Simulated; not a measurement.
# Zone-centre vibrations of BaTiO₃

BaTiO₃ in the trigonal space group R3m, a = 5.591 Å and c = 6.859 Å. Zone-centre modes computed with LDA by linear response (a plane-wave cutoff of 1143 eV and 9 × 9 × 9 k-points). Each line is drawn with a width of 12 cm⁻¹, chosen for the plot; the lines are those of transverse modes, and the longitudinal ones of polar modes lie higher.

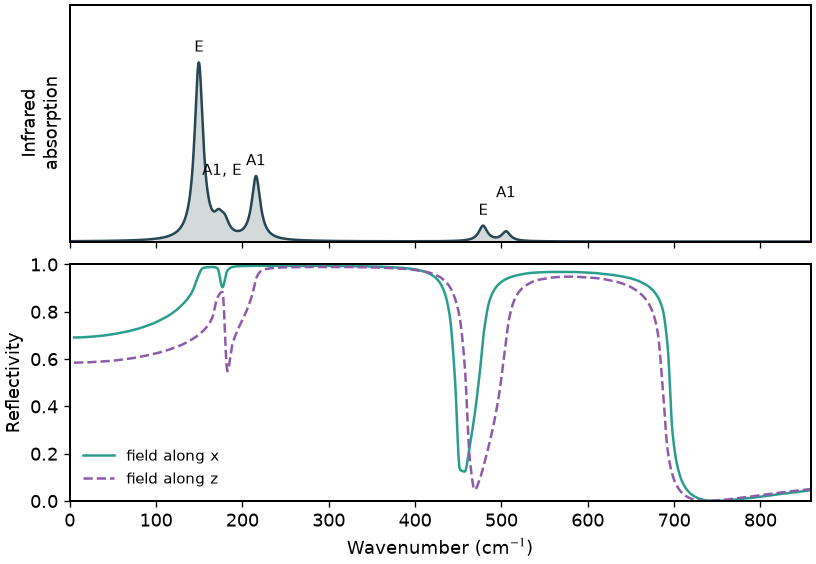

The primitive cell has five atoms, so there are 12 optical modes at the zone centre; they fall on eight frequencies. In the infrared spectrum the E mode at 149.5 cm⁻¹ stands out. With the field along x more than 80 % of the light is reflected from about 120 to 440 cm⁻¹ and from about 485 to 685 cm⁻¹: reststrahlen bands. The reflectivity treats each mode as an oscillator whose damping is assumed to be 2 % of its frequency.

Cost of the run (DFPT phonons, LDA, BaTiO3, 5 atoms, k-mesh 9×9×9, cutoff 1142.9 eV): 5.5 min of wall time on 16 threads of Arm Neoverse N1, shared host.
